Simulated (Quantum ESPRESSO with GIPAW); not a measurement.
# Chemical-shift anisotropy of ¹⁹F in SrMgF₄

SrMgF₄ (space group Cmc2₁, No. 36). Shieldings were computed by the GIPAW method with PBEsol in Quantum ESPRESSO, after the atoms had been relaxed in the given cell. A straight line, fitted to 14 measured shifts of other solids with a scatter of 7.1 ppm, turns shielding into shift; the zero is CFCl₃. The plot shows what one of the F sites, F(2), would give in a powder that doesn't spin, from the shielding tensor alone; couplings to other nuclei are left out, and 1.3 ppm of broadening is added. The tensor is scaled by the slope of the line, as the shift is.

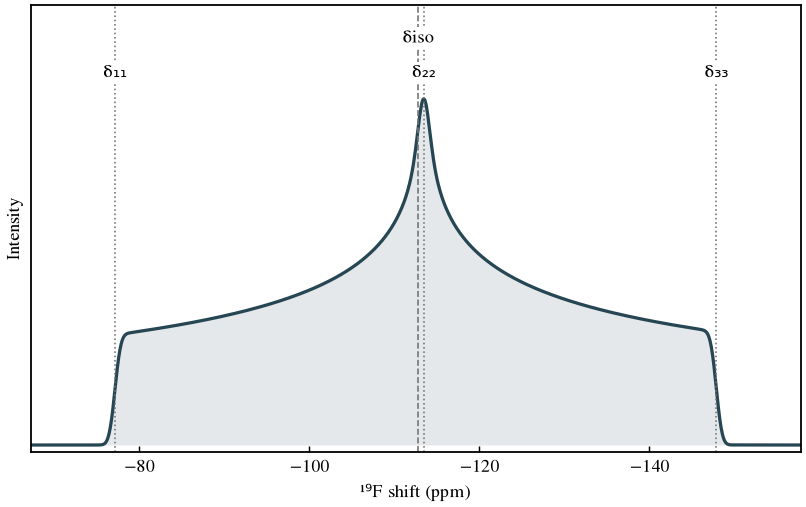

F(2) has one Mg and three Sr at 2.02 to 2.50 Å. The pattern's two ends give δ₁₁ = −77.1 ppm and δ₃₃ = −147.9 ppm, its peak δ₂₂ = −113.5 ppm. The span is 70.8 ppm and the skew −0.03. Fast spinning at the magic angle would gather all this into one line at the mean, −112.8 ppm.

Wall times in the study that this comes from, which may hold more runs than are used here (PBEsol, SrMgF4, 12 atoms, k-mesh 4×4×3, cutoff 65 Ry), all on 4 MPI ranks of Arm Neoverse V2, shared host:

| program | run | wall time |
| --- | --- | --- |
| Quantum ESPRESSO's pw.x | SCF | 75 s |
| Quantum ESPRESSO's gipaw.x | NMR shieldings | 24 min |

Each time is that of one step. Some steps read the files of earlier runs, which need not all be listed here.

[This study's Quantum ESPRESSO runs used a patched development version (8.0dev).]
